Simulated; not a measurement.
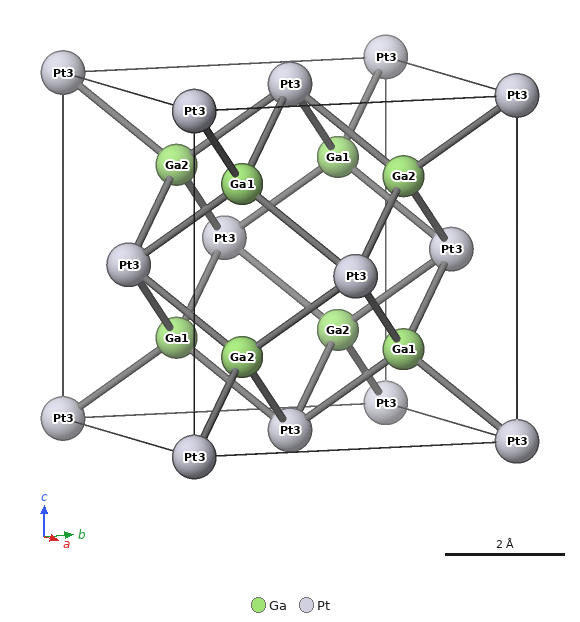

Fig. 1: The structure as given in the input (ball-and-stick view of the cell 4 times as large as that of the calculation, set on its symmetry axes, seen slightly off an axis; atoms are numbered from 1 in the order of the input). An atom can appear more than once, as a periodic image.

**Run report: Ga2Pt, geometry relaxation**

The run: geometry relaxation of Ga2Pt (Fm-3m, 3 atoms in the cell). Method and program: DFT LDA, scalar-relativistic, plane waves, PAW, no spin polarisation.

The structure derives from an entry of the Crystallography Open Database. It belongs to a series of runs on one base structure; here: relaxed at 2 GPa. Figures and captions count atoms from 1; the log counts them from 0 in places.

Log:
```
Engine: dft, aarch64-unknown-linux-gnu
Pseudopotentials: kind: paw
Pseudopotential: Ga, paw, valence charge 13, recommended cutoff 420 eV (normal), Ga.paw
Pseudopotential: Pt, paw, valence charge 18, recommended cutoff 420 eV (normal), Pt.paw
Functional definition: SPW92
  exchange = slater_x
  correlation = pw_c
Crystal: 3 atoms, lattice volume = 50.601 Å³
Basis set: ecut = 420 eV, 965 PW (Γ)
Bands: 27, of which v1, the nominal top of the filled ones, is band 22 counted from 1 (21 counted from 0)
Symmetry: 48 space group operations
Space group: Fm-3m (ITA 225), of the structure as read, at distance tolerance 3.7e-5 Å
k-points: 72 of 1728
Non-local potential: Ga, projectors of the file, l = 0: 2, l = 1: 2, l = 2: 3, l = 3: 1
Non-local potential: Pt, projectors of the file, l = 0: 3, l = 1: 2, l = 2: 2, l = 3: 1
PAW form: soft (Blöchl's): semilocal exchange-correlation on the pseudo side does not see the compensation charge
PAW frozen core: Ga, regenerated for the run's functional, and the local potential with it (the file was generated under x = pbe(κ = 0.804, μ = 0.2195149727645171), c = pbe(β = 0.06672455060314922))
PAW frozen core: Pt, regenerated for the run's functional, and the local potential with it (the file was generated under x = pbe(κ = 0.804, μ = 0.2195149727645171), c = pbe(β = 0.06672455060314922))
PAW one-centre angular grid: Ga, 590 points (default); XC on 64 Gauss nodes
PAW one-centre angular grid: Pt, 590 points (default); XC on 64 Gauss nodes
Initial density: superposition of atomic densities (neutral atoms: chi_scale 0, normalization atom), corrected by the library's trained network
Initial wavefunctions: pseudopotential atomic-orbital guess
Functional: x = slater, c = lda
SCF iter   1: F=—  HF=-19660.750653 eV  |F-HF|=—  |Δ(HF+E_count)|=         —  Δρ=6.20e-3  dr2=9.41e-3  ethr=1.77e-3  ⟨swp⟩=5.1  Hψ=7411  notcnv=0
preconditioner: auto → LDOS  [metal: Δε(μ)=0.074 eV  Ē_g=15.000 eV  σ=0.150 eV  W_gap=0.12  n_scr=14 (ndim 8)  ℏωp=31.3 eV  f_vac=0.036  D(μ)=1.15/eV (n_scr^D=8)  β→1.0]
SCF iter   2: F=—  HF=-19660.751414 eV  |F-HF|=—  |Δ(HF+E_count)|=   7.61e-4  Δρ=3.27e-3  dr2=3.08e-3  ethr=2.14e-5  ⟨swp⟩=2.0  Hψ=3819  notcnv=0
SCF iter   3: F=—  HF=-19660.748494 eV  |F-HF|=—  |Δ(HF+E_count)|=   2.92e-3  Δρ=1.26e-3  dr2=3.32e-4  ethr=6.99e-6  ⟨swp⟩=2.0  Hψ=3238  notcnv=0
SCF iter   4: F=—  HF=-19660.748188 eV  |F-HF|=—  |Δ(HF+E_count)|=   3.06e-4  Δρ=2.47e-4  dr2=1.91e-5  ethr=7.55e-7  ⟨swp⟩=2.2  Hψ=2951  notcnv=0
SCF iter   5: F=—  HF=-19660.748179 eV  |F-HF|=—  |Δ(HF+E_count)|=   9.33e-6  Δρ=3.69e-5  dr2=3.72e-7  ethr=4.35e-8  ⟨swp⟩=2.0  Hψ=3199  notcnv=0
SCF iter   6: F=-19660.748179 eV  HF=-19660.748179 eV  |F-HF|=1.15e-9  |Δ(HF+E_count)|=   7.51e-8  Δρ=4.30e-6  dr2=5.88e-9  ethr=2.27e-10  ⟨swp⟩=5.1  Hψ=7990  notcnv=0
SCF 1 converged in 6 iterations: F = -19660.748179 eV  dr2 = 5.88e-9
  greatest PAW one-centre occupation: 1.000 electrons in one spin orbital (limit 2), on the Pt atom at site 2 (counted from 0), in its partial waves of l = 0
relax step   1: F+E_penalty+E_count = -19660.74817864 eV  Δ(F+E_penalty+E_count) = +0.000e0 eV  max|allowed force component| = 4.163e-17 eV/Å  Δτ_max = 0.0000 Å  P = -0.001 GPa  Ω = 50.601 Å³  (6 SCF iters, dr2 threshold 1.00e-7 eV, accepted)
Crystal: 3 atoms, lattice volume = 49.710 Å³
Basis set: ecut = 420 eV, 941 PW (Γ)
Initial density: handed on by an earlier stage of this run
Initial wavefunctions: those handed on with the density
iter 1 solved again at ethr=5.26e-6 eV; its pass at ethr=3.10e-3 eV (dr2=2.31e-3 eV) is discarded
SCF iter   1: F=—  HF=-19660.741854 eV  |F-HF|=—  |Δ(HF+E_count)|=         —  Δρ=1.75e-3  dr2=2.07e-3  ethr=5.26e-6  ⟨swp⟩=1.4  Hψ=9244  notcnv=0
preconditioner: auto → LDOS  [metal: Δε(μ)=0.075 eV  Ē_g=15.143 eV  σ=0.150 eV  W_gap=0.12  n_scr=14 (ndim 8)  ℏωp=31.6 eV  f_vac=0.035  D(μ)=1.10/eV (n_scr^D=8)  β→1.0]
SCF iter   2: F=—  HF=-19660.741534 eV  |F-HF|=—  |Δ(HF+E_count)|=   3.21e-4  Δρ=1.08e-3  dr2=6.48e-4  ethr=4.71e-6  ⟨swp⟩=2.0  Hψ=2508  notcnv=0
SCF iter   3: F=—  HF=-19660.741384 eV  |F-HF|=—  |Δ(HF+E_count)|=   1.50e-4  Δρ=1.78e-4  dr2=1.78e-5  ethr=1.47e-6  ⟨swp⟩=2.0  Hψ=3430  notcnv=0
SCF iter   4: F=—  HF=-19660.741380 eV  |F-HF|=—  |Δ(HF+E_count)|=   4.29e-6  Δρ=3.07e-5  dr2=2.89e-7  ethr=6.82e-10  ⟨swp⟩=4.4  Hψ=9618  notcnv=0
SCF iter   5: F=-19660.741379 eV  HF=-19660.741380 eV  |F-HF|=1.23e-7  |Δ(HF+E_count)|=   1.67e-7  Δρ=1.38e-5  dr2=6.02e-8  ethr=6.57e-10  ⟨swp⟩=5.2  Hψ=8337  notcnv=0
SCF 2 converged in 5 iterations: F = -19660.741379 eV  dr2 = 6.02e-8
relax step   2: F+E_penalty+E_count = -19660.74137939 eV  Δ(F+E_penalty+E_count) = +6.799e-3 eV  max|allowed force component| = 5.551e-17 eV/Å  Δτ_max = 0.0000 Å  P = +2.590 GPa  Ω = 49.710 Å³  energy of the carried Pulay correction = +2.608e-4 eV  (5 SCF iters, dr2 threshold 3.00e-7 eV, accepted)
Crystal: 3 atoms, lattice volume = 49.910 Å³
iter 1 solved again at ethr=1.90e-7 eV; its pass at ethr=3.10e-3 eV (dr2=8.35e-5 eV) is discarded
SCF iter   1: F=—  HF=-19660.744198 eV  |F-HF|=—  |Δ(HF+E_count)|=         —  Δρ=3.94e-4  dr2=1.06e-4  ethr=1.90e-7  ⟨swp⟩=2.0  Hψ=8954  notcnv=0
preconditioner: auto → LDOS  [metal: Δε(μ)=0.069 eV  Ē_g=15.117 eV  σ=0.150 eV  W_gap=0.11  n_scr=14 (ndim 8)  ℏωp=31.5 eV  f_vac=0.036  D(μ)=1.11/eV (n_scr^D=8)  β→1.0]
SCF iter   2: F=—  HF=-19660.744181 eV  |F-HF|=—  |Δ(HF+E_count)|=   1.66e-5  Δρ=2.47e-4  dr2=3.39e-5  ethr=1.90e-7  ⟨swp⟩=2.0  Hψ=2520  notcnv=0
SCF iter   3: F=—  HF=-19660.744174 eV  |F-HF|=—  |Δ(HF+E_count)|=   7.60e-6  Δρ=3.90e-5  dr2=8.81e-7  ethr=7.71e-8  ⟨swp⟩=2.0  Hψ=3431  notcnv=0
SCF iter   4: F=-19660.744173 eV  HF=-19660.744173 eV  |F-HF|=2.40e-9  |Δ(HF+E_count)|=   2.08e-7  Δρ=3.77e-6  dr2=6.74e-9  ethr=6.82e-10  ⟨swp⟩=4.9  Hψ=8059  notcnv=0
SCF 3 converged in 4 iterations: F = -19660.744173 eV  dr2 = 6.74e-9
relax step   3: F+E_penalty+E_count = -19660.74417347 eV  Δ(F+E_penalty+E_count) = -2.794e-3 eV  max|allowed force component| = 4.703e-17 eV/Å  Δτ_max = 0.0000 Å  P = +1.982 GPa  Ω = 49.910 Å³  energy of the carried Pulay correction = +2.019e-4 eV  (4 SCF iters, dr2 threshold 3.00e-7 eV, accepted)
Initial wavefunctions: pseudopotential atomic-orbital guess (no wavefunctions were taken with the density)
iter 1 solved again at ethr=1.59e-8 eV; its pass at ethr=3.10e-3 eV (dr2=6.98e-6 eV) is discarded
SCF iter   1: F=—  HF=-19660.743940 eV  |F-HF|=—  |Δ(HF+E_count)|=         —  Δρ=2.35e-5  dr2=6.63e-8  ethr=1.59e-8  ⟨swp⟩=3.8  Hψ=13375  notcnv=0
preconditioner: auto → LDOS  [metal: Δε(μ)=0.066 eV  Ē_g=15.117 eV  σ=0.150 eV  W_gap=0.11  n_scr=14 (ndim 8)  ℏωp=31.5 eV  f_vac=0.035  D(μ)=1.11/eV (n_scr^D=8)  β→1.0]
SCF iter   2: F=—  HF=-19660.743947 eV  |F-HF|=—  |Δ(HF+E_count)|=   6.61e-6  Δρ=1.22e-5  dr2=3.83e-8  ethr=1.51e-10  ⟨swp⟩=2.0  Hψ=3522  notcnv=0
SCF iter   3: F=—  HF=-19660.743947 eV  |F-HF|=—  |Δ(HF+E_count)|=   3.71e-8  Δρ=6.70e-6  dr2=1.28e-8  ethr=8.71e-11  ⟨swp⟩=2.0  Hψ=3264  notcnv=0
SCF iter   4: F=—  HF=-19660.743947 eV  |F-HF|=—  |Δ(HF+E_count)|=   1.46e-8  Δρ=1.99e-6  dr2=1.13e-9  ethr=2.91e-11  ⟨swp⟩=2.0  Hψ=2749  notcnv=0
SCF iter   5: F=—  HF=-19660.743947 eV  |F-HF|=—  |Δ(HF+E_count)|=   1.40e-9  Δρ=2.91e-7  dr2=2.43e-11  ethr=2.57e-12  ⟨swp⟩=2.1  Hψ=3080  notcnv=0
SCF iter   6: F=-19660.743947 eV  HF=-19660.743947 eV  |F-HF|=7.28e-12  |Δ(HF+E_count)|=  3.27e-11  Δρ=2.63e-8  dr2=2.00e-13  ethr=1.00e-12  ⟨swp⟩=5.3  Hψ=8463  notcnv=0
SCF 4 converged in 6 iterations: F = -19660.743947 eV  dr2 = 2.00e-13
relax step   4: F+E_penalty+E_count = -19660.74394703 eV  Δ(F+E_penalty+E_count) = +2.264e-4 eV  max|allowed force component| = 1.234e-16 eV/Å  Δτ_max = 0.0000 Å  P = +1.984 GPa  Ω = 49.910 Å³  stress off target by 1.62e-2 GPa  SCF on the basis re-selected at this cell (its energy is not comparable with the rows above)  (6 SCF iters)
```

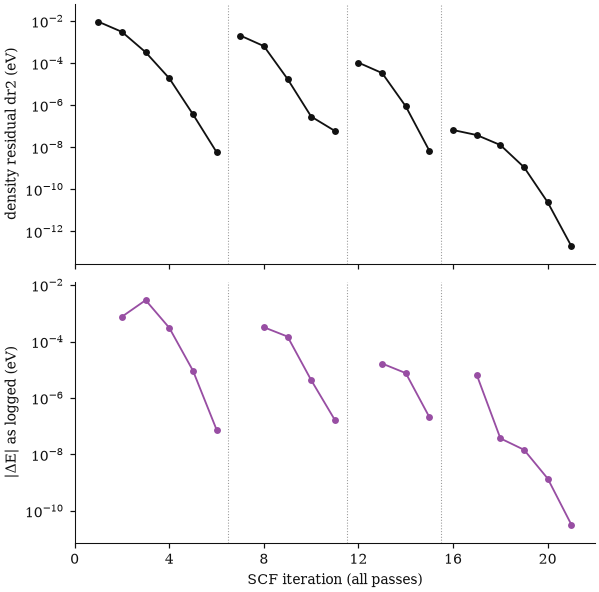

Fig. 2: Convergence of the self-consistent field: density residual dr2 and size of the energy change against the SCF iteration. The dotted lines part the SCF passes of the relaxation: geometry steps, rejected trials and re-solves on a re-selected basis. The passes take 6, 5, 4 and 6 iterations.

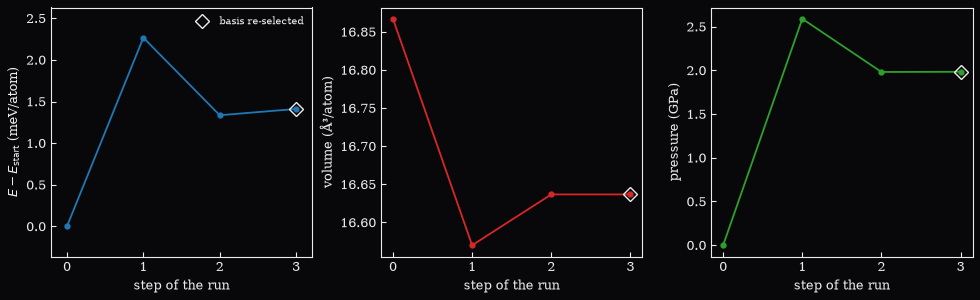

Fig. 3: Progress of the relaxation, step by step (the first geometry is step 0 here and step 1 in the log). No atom moves by more than 0.005 Å relative to the cell. After 2 geometry steps the energy has risen by 1.3 meV per atom. With the target pressure of 2 GPa, the enthalpy E + pV changes by −1.5 meV per atom. All forces vanish by symmetry, so only the cell relaxes. Pressure: 0.00 GPa at the start and 1.98 GPa at the end. A last SCF at the same geometry on a re-selected plane-wave basis shifts the energy by +0.1 meV per atom.

```
basis re-selected at this cell: Δ(F+E_penalty+E_count) = +2.264e-4 eV, ΔP = +0.002 GPa vs the last step (what re-selecting the basis moved, of the pressure what is left beyond the Pulay correction that the steps carried, after the strain that the cell walked since its last selection, with what the two solves' SCF thresholds leave and, on support functions, any second-order correction that the steps lacked; it is no measure of the basis error at this ecutwfc). This SCF's stress stands 1.62e-2 GPa from its target on what of the cell is left free (relax.cell.stress_tol is 2.00e-2 GPa) and its largest allowed force component is 1.23e-16 eV/Å (relax.f_tol is 1.00e-3 eV/Å): within both
SCF converged after 6 iterations
Free energy (F): -19660.743947 eV
Harris-Foulkes:  -19660.743947 eV  (|F-HF|=7.28e-12)
Internal energy: -19660.661495 eV  (E = F + TS)
E sigma→0 (E₀):  -19660.702721 eV
Entropy (-TS):   -0.082452 eV (-27.484 meV/atom)
Fermi energy:    14.124138 eV
--- Per-component energies (eV) ---
  E_band       = -266.986794
  E_kinetic    = 876.078046
  E_local      = -5501.319716  (includes V_loc(G=0)·N_el)
  E_nonlocal   = 1059.679045
  E_hartree    = 2423.851754
  E_xc         = -400.798756
  E_vxc        = -423.587982  (∫ρ·V_xc dr)
  E_paw        = -13004.651828  (= ΣΔE_a)
  E_vpaw       = -1125.539568  (= ΣTr[D̂ρ^β])
  E_aug_tail   = -0.000101  (compensation charges beyond the density's cutoff)
  E_ewald      = -5117.420768
  E_core_change = 3.920829  (= ΣΔE_core)
  E_smearing   = -0.082452  (= −TS)
  E_closure    = -0.000000  (closes the sum)
  Σ components = -19660.743947   (vs F -19660.743947, Δ=0.00e0)
--- Forces (eV/Å), atoms counted from 1 ---
  atom   1  Ga     0.00000000     0.00000000     0.00000000
  atom   2  Ga    -0.00000000    -0.00000000    -0.00000000
  atom   3  Pt    -0.00000000    -0.00000000    -0.00000000
  max |Σ_I F_I| component: 1.85e-17 eV/Å
--- Stress (GPa, compression-positive) ---
        1.983756       0.000000       0.000000
        0.000000       1.983756       0.000000
        0.000000      -0.000000       1.983756
  P = ⅓ Tr σ = 1.9838 GPa (19.838 kbar)
--- Band table (eV; the first three rows and the last of 72) ---
  k-point 0: bands = ["-84.8456", "-39.0022", "-39.0022", "-39.0022", "-1.0565", "-1.0565", "-0.9389", "-0.9389", "-0.9389", "-0.7529", "-0.7529", "-0.7529", "-0.5997", "-0.5997", "2.6618", "8.8691", "8.8691", "8.8691", "10.6907", "10.6907", "14.2706", "19.4693", "19.4693", "19.4693", "19.5027", "19.5027", "19.5027"]
  k-point 1: bands = ["-84.8456", "-39.0025", "-39.0023", "-39.0023", "-1.0486", "-1.0486", "-0.9417", "-0.9358", "-0.9358", "-0.7558", "-0.7558", "-0.7524", "-0.6079", "-0.6079", "2.7633", "8.7304", "8.9128", "8.9128", "10.6685", "10.6685", "14.4272", "17.6405", "18.6143", "18.6143", "20.0254", "20.0472", "20.0472"]
  k-point 2: bands = ["-84.8456", "-39.0030", "-39.0024", "-39.0024", "-1.0255", "-1.0255", "-0.9462", "-0.9269", "-0.9269", "-0.7645", "-0.7645", "-0.7546", "-0.6317", "-0.6317", "3.0633", "8.3830", "9.0299", "9.0299", "10.6202", "10.6202", "14.4807", "16.1851", "17.7271", "17.7271", "19.5217", "19.9965", "19.9965"]
  k-point 71: bands = ["-84.8456", "-39.0044", "-39.0044", "-39.0035", "-0.9514", "-0.9498", "-0.9498", "-0.9033", "-0.8358", "-0.8358", "-0.8186", "-0.7641", "-0.7211", "-0.7211", "7.0575", "7.0575", "8.5632", "8.9002", "10.4685", "10.9883", "11.1717", "11.1717", "13.1555", "19.1766", "19.1766", "21.5307", "21.6083"]
--- Relaxed structure (3 steps of the walk, 3 accepted, 1 SCFs on fresh bases) ---
  F+E_penalty+E_count = -19660.74394703 eV   max|allowed force component| = 1.234e-16 eV/Å   (the final SCF, on the basis selected at the relaxed cell)
  cell:  # Å, volume = 49.9102 Å³
    - [-2.5476860164477963e-35, 2.922266159163131, 2.922266159163131]
    - [2.922266159163131, -3.5189913102185165e-34, 2.922266159163131]
    - [2.922266159163131, 2.922266159163131, 1.3216121210322937e-34]
  atoms:
    - { symbol: Ga, position: [0.24999999999999997, 0.24999999999999997, 0.24999999999999997] }
    - { symbol: Ga, position: [0.7499999999999999, 0.7499999999999999, 0.7499999999999999] }
    - { symbol: Pt, position: [1.0330914298026963e-33, -9.152093251948146e-34, -4.4106130443866834e-34] }
```

Trajectory as extended XYZ (Å, eV, eV/Å), 4 frames, from step=1 to step=4:
```
3
Lattice="0.0000 2.9357 2.9357 2.9357 0.0000 2.9357 2.9357 2.9357 0.0000" Properties=species:S:1:pos:R:3:forces:R:3 step=1 energy=-19660.74818 pressure_GPa=-0.00
Ga    1.4678    1.4678    1.4678    0.0000   0.0000   0.0000
Ga    4.4035    4.4035    4.4035    0.0000   0.0000   0.0000
Pt    0.0000    0.0000    0.0000    0.0000   0.0000   0.0000
3
Lattice="0.0000 2.9184 2.9184 2.9184 0.0000 2.9184 2.9184 2.9184 0.0000" Properties=species:S:1:pos:R:3:forces:R:3 step=2 energy=-19660.74138 pressure_GPa=2.59
Ga    1.4592    1.4592    1.4592    0.0000   0.0000   0.0000
Ga    4.3775    4.3775    4.3775    0.0000   0.0000   0.0000
Pt    0.0000    0.0000    0.0000    0.0000   0.0000   0.0000
3
Lattice="0.0000 2.9223 2.9223 2.9223 0.0000 2.9223 2.9223 2.9223 0.0000" Properties=species:S:1:pos:R:3:forces:R:3 step=3 energy=-19660.74417 pressure_GPa=1.98
Ga    1.4611    1.4611    1.4611    0.0000   0.0000   0.0000
Ga    4.3834    4.3834    4.3834    0.0000   0.0000   0.0000
Pt    0.0000    0.0000    0.0000    0.0000   0.0000   0.0000
3
Lattice="0.0000 2.9223 2.9223 2.9223 0.0000 2.9223 2.9223 2.9223 0.0000" Properties=species:S:1:pos:R:3:forces:R:3 step=4 energy=-19660.74395 pressure_GPa=1.98
Ga    1.4611    1.4611    1.4611    0.0000   0.0000   0.0000
Ga    4.3834    4.3834    4.3834    0.0000   0.0000   0.0000
Pt    0.0000    0.0000    0.0000    0.0000   0.0000   0.0000
```

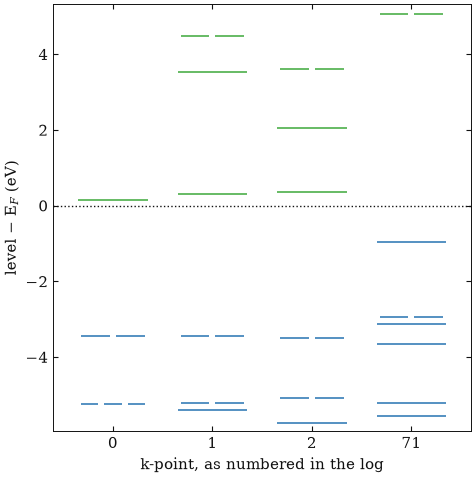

Fig. 4: Kohn–Sham levels near the Fermi level (dotted) at the few k-points that the log prints; levels within 0.02 eV of each other stand side by side. The system is metallic on the full mesh.

This output came from the following input.

Input:
```yaml
crystal:
  lattice:
    - [0.0, 2.9356918765, 2.9356918765]
    - [2.9356918765, 0.0, 2.9356918765]
    - [2.9356918765, 2.9356918765, 0.0]
  atoms:
    - { symbol: Ga, position: [0.25, 0.25, 0.25] }
    - { symbol: Ga, position: [0.75, 0.75, 0.75] }
    - { symbol: Pt, position: [0.0, 0.0, 0.0] }
basis:
  ecutwfc: 420
kpoints:
  mp_grid: { grid: [12, 12, 12] }
hamiltonian:
  xc: lda
scf:
  occupations: { method: fermi_dirac, width: 0.15 }
output:
  forces: true
  stress: true
  eigenvalues: true
relax:
  adjacent_minimum: "off"
  f_tol: 0.001
  max_steps: 60
  cell: { stress_tol: 0.02, p_target: 2.0 }
```

Launched with:
```bash
dft run input.yaml --threads 1 --pin off --max-ram 3072MiB --backend cpu --events-out ev --progress --plain --runs-dir out
```

Summary:

- outcome: converged
- space group (tolerance 0.01 Å): Fm-3m (225)
- electrons treated: 44
- free energy: −19660.7439 eV
- Fermi energy: 14.124 eV
- gap on the k-point mesh: none (metallic)
- pressure: 1.98 GPa
- final volume: 49.91 Å³
- largest force (length of the vector) at the end: under 0.001 eV/Å
- final cell: a = 4.133 Å, b = 4.133 Å, c = 4.133 Å, α = 60.00°, β = 60.00°, γ = 60.00°
- hardware: 1 thread of Arm Neoverse V2, 24 GiB of memory available, shared host
- wall time: 17 s
- peak memory: 0.37 GiB

Notes:

Results for this metal are sensitive to the k-point mesh. Spin–orbit coupling is left out, which matters for Pt.
